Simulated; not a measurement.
# CH₈S₂Si₂: a spread of methods and bases

Aim: run CH₈S₂Si₂ under a spread of inputs, and see what each costs and gives.

The runs use an electronic-structure code, Gaussian basis; the settings change from run to run.

**1. The relaxed structure**

The structure was relaxed beforehand with PBE0-D4 in a triple-zeta def2 set.

SMILES `[SiH3]C([SiH3])SS`, 13 atoms, charge 0, spin multiplicity 1.

Atoms are counted from 1 here; the program's logs count them from 0.

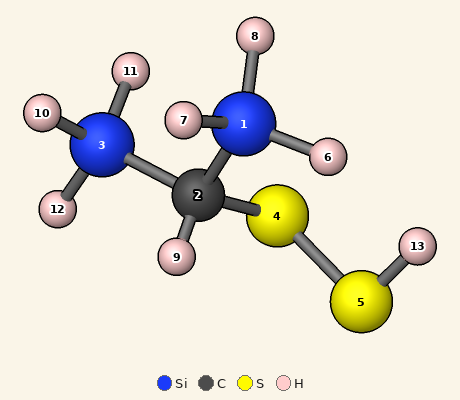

The geometry (silicon blue, carbon dark grey, sulfur yellow, hydrogen pink); atoms are numbered from 1 in the order of the file.

**2. r2SCAN50/cc-pVTZ-DK**

This run has charge +1, multiplicity 2, D3(BJ) dispersion, high accuracy.

in.yaml reads:

```yaml
crystal:
  periodic: [false, false, false]
  atoms:
    - {symbol: Si, position_ang: [-0.702143, -0.724551, 1.126294]}
    - {symbol: C, position_ang: [0.342981, 0.339850, -0.017862]}
    - {symbol: Si, position_ang: [1.615428, -0.684220, -0.966345]}
    - {symbol: S, position_ang: [-0.684597, 1.179830, -1.257346]}
    - {symbol: S, position_ang: [-1.624046, 2.677688, -0.243161]}
    - {symbol: H, position_ang: [-1.851225, 0.049746, 1.660991]}
    - {symbol: H, position_ang: [0.120714, -1.211844, 2.266038]}
    - {symbol: H, position_ang: [-1.214169, -1.888392, 0.357080]}
    - {symbol: H, position_ang: [0.904167, 1.093104, 0.545104]}
    - {symbol: H, position_ang: [2.321717, -1.567844, -0.002054]}
    - {symbol: H, position_ang: [0.923209, -1.520123, -1.979701]}
    - {symbol: H, position_ang: [2.592652, 0.206287, -1.641384]}
    - {symbol: H, position_ang: [-2.724388, 2.015770, 0.167147]}
basis:
  gaussian: {orbitals: cc-pVTZ-DK}
total_charge: 1
magnetization: {spin_polarized: true, initial_magnetization: 1}
hamiltonian: {xc: {name: r2SCAN50}, dispersion: d3bj}
accuracy: high
```

On the command line:

```
$ dft run in.yaml --threads 4 --pin off --events-out ev --progress --plain --max-ram 10444MiB
```

Log:

```text
Warning: the engine holds no damping parameters fitted to this dispersion correction and functional, so the run takes those fitted to r2scan50 beside the three-body term, which d3bj leaves out (hamiltonian.dispersion, under Limitations)
Functional definition: r2SCAN50
  name "r2SCAN50"
  cite "Bursch, Neugebauer, Ehlert & Grimme, J. Chem. Phys. 156, 134105 (2022) doi:10.1063/5.0086040"
  cite "Furness, Kaplan, Ning, Perdew & Sun, J. Phys. Chem. Lett. 11, 8208 (2020) doi:10.1021/acs.jpclett.0c02405"
  cite "Furness, Kaplan, Ning, Perdew & Sun, J. Phys. Chem. Lett. 11, 9248 (2020) doi:10.1021/acs.jpclett.0c03077"
  parent r2scan
  parameter a = 0.5
  parameter k0 = 0.174
  parameter k1 = 0.065
  parameter a1 = 4.9479
  exchange = (1 - a)*r2scan_x(k0 = k0, k1 = k1, a1 = a1) + a*exact_x
  correlation = r2scan_c
5012 factors; integrals over basis functions are off by at most 6.6e-9 eV
mean field evaluation 1: about -38668.4786 eV, gradient 3.2e1 eV
mean field evaluation 2: about -38664.5787 eV, gradient 4.0e1 eV
mean field evaluation 4: about -38673.8045 eV, gradient 1.7e0 eV
mean field evaluation 8: about -38674.0981 eV, gradient 4.1e-1 eV
mean field evaluation 16: about -38674.1048 eV, gradient 2.4e-2 eV
mean field evaluation 32: about -38674.1049 eV, gradient 1.3e-5 eV
mean field -38674.10490191 eV, -1421.2471408954 hartree, gradient 5.5e-8 eV, S^2 0.761074; 2 other end points of the search recorded, 0 dependent functions left out
reference -38674.10490390 eV, -1421.2471409684 hartree; 37, 36 occupied and 241, 242 virtual orbitals, 5012 factors
Total energy: -38674.27435910 eV, -1421.2533683321 hartree
Relativity: scalar
```

Wall time 95 s (4 threads of Arm Neoverse V1, shared host); peak memory 3.2 GiB.

⟨S²⟩ 0.761.

**3. PBE0/6-31G***

This run has D3(BJ) dispersion.

Changes to in.yaml since step 2:

```diff
@@ -17,6 +17,4 @@
 basis:
-  gaussian: {orbitals: cc-pVTZ-DK}
-total_charge: 1
-magnetization: {spin_polarized: true, initial_magnetization: 1}
-hamiltonian: {xc: {name: r2SCAN50}, dispersion: d3bj}
-accuracy: high
+  gaussian: {orbitals: "6-31G*"}
+hamiltonian: {xc: {name: PBE0}, dispersion: d3bj}
+output: {forces: true}
```

Same command.

Log, shortened:

```text
Functional definition: PBE0
  name "PBE0"
  cite "Adamo & Barone, J. Chem. Phys. 110, 6158 (1999) doi:10.1063/1.478522"
  cite "Perdew, Burke & Ernzerhof, Phys. Rev. Lett. 77, 3865 (1996) doi:10.1103/PhysRevLett.77.3865"
  parent pbe
[...]
1065 factors; integrals over basis functions are off by at most 6.8e-4 eV
[...]
mean field -38575.44570280 eV, -1417.6214822017 hartree, gradient 1.5e-5 eV, S^2 0.000000; 0 other end points of the search recorded, 0 dependent functions left out
[...]
reference -38575.44573522 eV, -1417.6214833932 hartree; 37, 37 occupied and 70, 70 virtual orbitals, 1065 factors
Total energy: -38575.83414480 eV, -1417.6357571818 hartree
Atom 0 at    -0.702143    -0.724551     1.126294 Å, force     0.006885    -0.117999     0.072083 eV/Å
Atom 1 at     0.342981     0.339850    -0.017862 Å, force     0.032770     0.068597     0.094006 eV/Å
[...]
Atom 3 at    -0.684597     1.179830    -1.257346 Å, force     0.106928    -0.205579    -0.455512 eV/Å
Atom 4 at    -1.624046     2.677688    -0.243161 Å, force    -0.148078     0.335745     0.194342 eV/Å
Atom 5 at    -1.851225     0.049746     1.660991 Å, force    -0.056386     0.033001     0.019162 eV/Å
Atom 6 at     0.120714    -1.211844     2.266038 Å, force     0.017778    -0.019702     0.045934 eV/Å
Atom 7 at    -1.214169    -1.888392     0.357080 Å, force    -0.024792    -0.034997    -0.015269 eV/Å
Atom 8 at     0.904167     1.093104     0.545104 Å, force     0.048318     0.047164     0.066422 eV/Å
Atom 9 at     2.321717    -1.567844    -0.002054 Å, force     0.026228    -0.029038     0.030178 eV/Å
Atom 10 at     0.923209    -1.520123    -1.979701 Å, force    -0.018659    -0.032012    -0.032295 eV/Å
Atom 11 at     2.592652     0.206287    -1.641384 Å, force     0.035599     0.023736    -0.020363 eV/Å
Atom 12 at    -2.724388     2.015770     0.167147 Å, force    -0.090245    -0.000794     0.055622 eV/Å
Dipole moment:     0.043432    -0.154879     0.262769 e Å
```

Wall time 2.1 s (4 threads of Arm Neoverse V1, shared host).

Largest force 0.511 eV/Å, dipole 1.48 D.

**4. wB97M-V/def2-mTZVPP**

Set apart from the defaults: a grid of angular degree 11, a point charge of 0.50 e beside it, the search for lower states set to full.

Changes to in.yaml since step 3:

```diff
@@ -17,4 +17,5 @@
 basis:
-  gaussian: {orbitals: "6-31G*"}
-hamiltonian: {xc: {name: PBE0}, dispersion: d3bj}
+  gaussian: {orbitals: def2-mTZVPP, final_grid: {core_spheres: 5, valence_spheres: 4, degree: 11}, point_charges: [{charge: 0.50, position_ang: [7.151, -0.239, 0.129]}]}
+hamiltonian: {xc: {name: wB97M-V}}
+scf: {lower_state_search: full}
 output: {forces: true}
```

The command is unchanged.

Log, shortened:

```text
Functional definition: wB97M-V
  name "wB97M-V"
  cite "Mardirossian & Head-Gordon, J. Chem. Phys. 144, 214110 (2016) doi:10.1063/1.4952647"
  cite "Becke, J. Chem. Phys. 107, 8554 (1997) doi:10.1063/1.475007"
  cite "Vydrov & Van Voorhis, J. Chem. Phys. 133, 244103 (2010) doi:10.1063/1.3521275"
  # Of w^i u^j: cxij and so on, Table III.
[...]
  gx(w, u) = 1 - cx + cx01*u + cx10*w
  gss(w, u) = css00 + css04*u^4 + css10*w + css20*w^2 + css43*w^4*u^3
  gos(w, u) = cos00 + cos10*w + (cos20 + cos21*u)*w^2 + (cos60 + cos61*u)*w^6
[...]
      + integral(e_c_pw_mod_opposite_spin*gos(b97_w_opposite, b97_u_opposite)) + vv10(b, c)
1552 factors; integrals over basis functions are off by at most 9.6e-4 eV
466 factors; integrals over basis functions are off by at most 6.3e-6 eV
[...]
Atom 3 at    -0.684597     1.179830    -1.257346 Å, force     0.058724    -0.299018    -0.669443 eV/Å
Atom 4 at    -1.624046     2.677688    -0.243161 Å, force    -0.251986     0.471964     0.351519 eV/Å
Atom 5 at    -1.851225     0.049746     1.660991 Å, force     0.169754    -0.074367    -0.090191 eV/Å
Atom 6 at     0.120714    -1.211844     2.266038 Å, force    -0.027767     0.062316    -0.149927 eV/Å
Atom 7 at    -1.214169    -1.888392     0.357080 Å, force     0.069486     0.119492     0.075713 eV/Å
Atom 8 at     0.904167     1.093104     0.545104 Å, force    -0.052133    -0.003670     0.043621 eV/Å
Atom 9 at     2.321717    -1.567844    -0.002054 Å, force    -0.015481     0.070572    -0.063908 eV/Å
Atom 10 at     0.923209    -1.520123    -1.979701 Å, force     0.126572     0.080232     0.094382 eV/Å
Atom 11 at     2.592652     0.206287    -1.641384 Å, force    -0.040527    -0.080218     0.088849 eV/Å
Atom 12 at    -2.724388     2.015770     0.167147 Å, force     0.012042    -0.020060     0.000546 eV/Å
Dipole moment:    -0.093545    -0.085433     0.229810 e Å
```

Wall time 6.5 s (4 threads of Arm Neoverse V1, shared host).

Largest force 0.736 eV/Å, dipole 1.26 D.

**5. MP2/aug-pcseg-2**

Options: finite nuclei, correlated electrons set to all.

Changes to in.yaml since step 4:

```diff
@@ -17,5 +17,4 @@
 basis:
-  gaussian: {orbitals: def2-mTZVPP, final_grid: {core_spheres: 5, valence_spheres: 4, degree: 11}, point_charges: [{charge: 0.50, position_ang: [7.151, -0.239, 0.129]}]}
-hamiltonian: {xc: {name: wB97M-V}}
-scf: {lower_state_search: full}
-output: {forces: true}
+  gaussian: {orbitals: aug-pcseg-2, nuclear_model: gaussian}
+hamiltonian: {xc: {name: HF}}
+correlation: {method: mp2, electrons: all}
```

Same command.

Log:

```text
Functional definition: HF
  name "HF"
  cite "Fock, Z. Phys. 61, 126 (1930) doi:10.1007/BF01340294"
  parent pbe
  exchange = exact_x
  correlation = 0
2645 factors; integrals over basis functions are off by at most 6.3e-4 eV
mean field evaluation 1: about -38513.9855 eV, gradient 2.9e1 eV
mean field evaluation 2: about -38514.3991 eV, gradient 3.0e1 eV
mean field evaluation 4: about -38517.7178 eV, gradient 4.9e0 eV
mean field evaluation 8: about -38517.8231 eV, gradient 2.7e-1 eV
mean field -38517.82359415 eV, -1415.5039087665 hartree, gradient 5.0e-6 eV, S^2 0.000000; 0 other end points of the search recorded, 0 dependent functions left out
reference -38517.82359415 eV, -1415.5039087665 hartree; 37, 37 occupied and 393, 393 virtual orbitals, 2645 factors
second order -28.64277282 eV of doubles, -0.00000000 eV of singles
Total energy: -38546.46636697 eV, -1416.5565112529 hartree
```

Run time: 31 s. Hardware: 4 threads of Arm Neoverse V1, shared host; peak memory 2.8 GiB.

**6. B2PLYP/6-31G***

Options: atoms shaken by 0.08 Å.

in.yaml reads:

```yaml
crystal:
  periodic: [false, false, false]
  atoms:
    - {symbol: Si, position_ang: [-0.644236, -0.571113, 1.116476]}
    - {symbol: C, position_ang: [0.408114, 0.331013, 0.136046]}
    - {symbol: Si, position_ang: [1.643084, -0.722350, -0.882988]}
    - {symbol: S, position_ang: [-0.734113, 1.005621, -1.331611]}
    - {symbol: S, position_ang: [-1.682967, 2.734754, -0.245021]}
    - {symbol: H, position_ang: [-1.824993, 0.097318, 1.577127]}
    - {symbol: H, position_ang: [0.258241, -1.224093, 2.485052]}
    - {symbol: H, position_ang: [-1.084672, -1.901100, 0.424903]}
    - {symbol: H, position_ang: [0.855045, 1.106443, 0.547471]}
    - {symbol: H, position_ang: [2.206653, -1.514037, -0.005822]}
    - {symbol: H, position_ang: [0.815942, -1.525060, -1.946481]}
    - {symbol: H, position_ang: [2.622028, 0.251454, -1.716297]}
    - {symbol: H, position_ang: [-2.730852, 2.104559, 0.032291]}
basis:
  gaussian: {orbitals: "6-31G*"}
hamiltonian: {xc: {name: B2PLYP}}
output: {forces: true}
```

Same command.

Log, shortened:

```text
Functional definition: B2PLYP
  name "B2PLYP"
  cite "Grimme, J. Chem. Phys. 124, 034108 (2006) doi:10.1063/1.2148954"
  cite "Becke, Phys. Rev. A 38, 3098 (1988) doi:10.1103/PhysRevA.38.3098"
  cite "Lee, Yang & Parr, Phys. Rev. B 37, 785 (1988) doi:10.1103/PhysRevB.37.785"
[...]
1060 factors; integrals over basis functions are off by at most 6.3e-4 eV
[...]
mean field -38566.85616124 eV, -1417.3058223717 hartree, gradient 6.4e-6 eV, S^2 0.000000; 0 other end points of the search recorded, 0 dependent functions left out
21 core orbitals not correlated: weight in the atoms' cores, before any rotation towards them, 1.000 or more for the frozen orbitals, at most 0.000 for the correlated occupied ones
reference -38566.85635190 eV, -1417.3058293781 hartree; 16, 16 occupied and 70, 70 virtual orbitals, 1060 factors
second order -18.42797140 eV of doubles, -0.00000000 eV of singles
[...]
Atom 3 at    -0.734113     1.005621    -1.331611 Å, force     0.056344     1.266289     2.012770 eV/Å
Atom 4 at    -1.682967     2.734754    -0.245021 Å, force     3.238293     0.292141    -1.713180 eV/Å
Atom 5 at    -1.824993     0.097318     1.577127 Å, force    -0.735466     0.557258     0.410582 eV/Å
Atom 6 at     0.258241    -1.224093     2.485052 Å, force    -1.400674     1.205825    -1.946290 eV/Å
Atom 7 at    -1.084672    -1.901100     0.424903 Å, force     0.298609     1.135573     0.369029 eV/Å
Atom 8 at     0.855045     1.106443     0.547471 Å, force     2.285116     4.008007     1.945294 eV/Å
Atom 9 at     2.206653    -1.514037    -0.005822 Å, force     2.425748    -3.002651     2.952190 eV/Å
Atom 10 at     0.815942    -1.525060    -1.946481 Å, force     0.731691     0.632033     0.966841 eV/Å
Atom 11 at     2.622028     0.251454    -1.716297 Å, force    -0.984912    -1.198827     1.135159 eV/Å
Atom 12 at    -2.730852     2.104559     0.032291 Å, force    -2.678952    -1.501225     0.775082 eV/Å
Dipole moment:     0.089560     0.007647     0.084055 e Å
```

Run time: 5.5 s. Hardware: 4 threads of Arm Neoverse V1, shared host.

Largest force 7.096 eV/Å, dipole 0.59 D.

(Part 1 of 2 ends here.)
